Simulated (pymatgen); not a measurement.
# X-ray and neutron powder patterns of Eu₃SbO₇

Eu₃SbO₇ in the orthorhombic space group C222₁, a = 7.464 Å, b = 10.749 Å and c = 7.645 Å (computed by DFT). Both patterns were computed from this one structure by kinematic theory, for X-rays of 0.8266 Å and neutrons of 2.41 Å (nuclear scattering alone). The axis Q = 4π sin θ/λ doesn’t depend on the wavelength, so lines of the same planes stand at the same place.

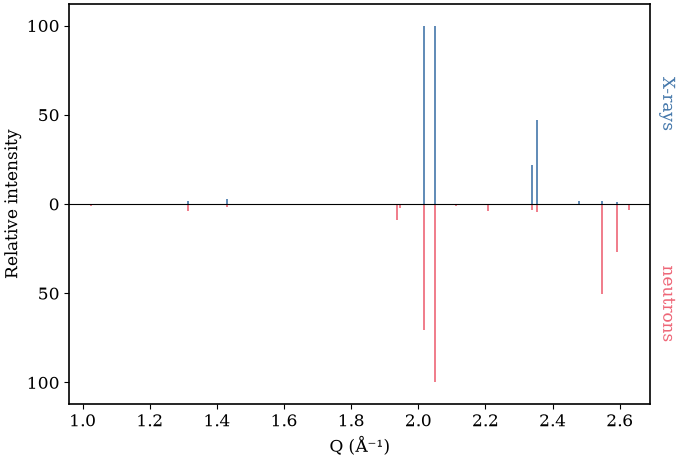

In the range that both cover, (022) (d = 3.115 Å) is the strongest line with X-rays and (220) (d = 3.066 Å) with neutrons. (132) goes from 2 % with X-rays to 50 % with neutrons. (202) goes from 47 % with X-rays to 5 % with neutrons. X-rays scatter from electrons, so Eu with 63 of them outweighs O with 8, and the atoms' scattering falls off towards high Q. Neutrons scatter from nuclei, without such a fall-off, and with scattering lengths that have nothing to do with the number of electrons: 7.2 fm for Eu, 5.6 fm for Sb and 5.8 fm for O. The X-ray pattern was computed with B factors of 1.0 to 1.2 Å², the neutron pattern with the atoms at rest. Both patterns are scaled to their strongest line in the range shown; lines under about 1 % are missing. The run says nothing on whether this crystal structure is the stable one.

Wall times of the underlying runs (pymatgen, Eu3SbO7), all on 1 thread of Arm Neoverse N1, shared host:

| run | wall time |
| --- | --- |
| X-ray powder pattern | 5.3 s |
| neutron powder pattern | 4.7 s |
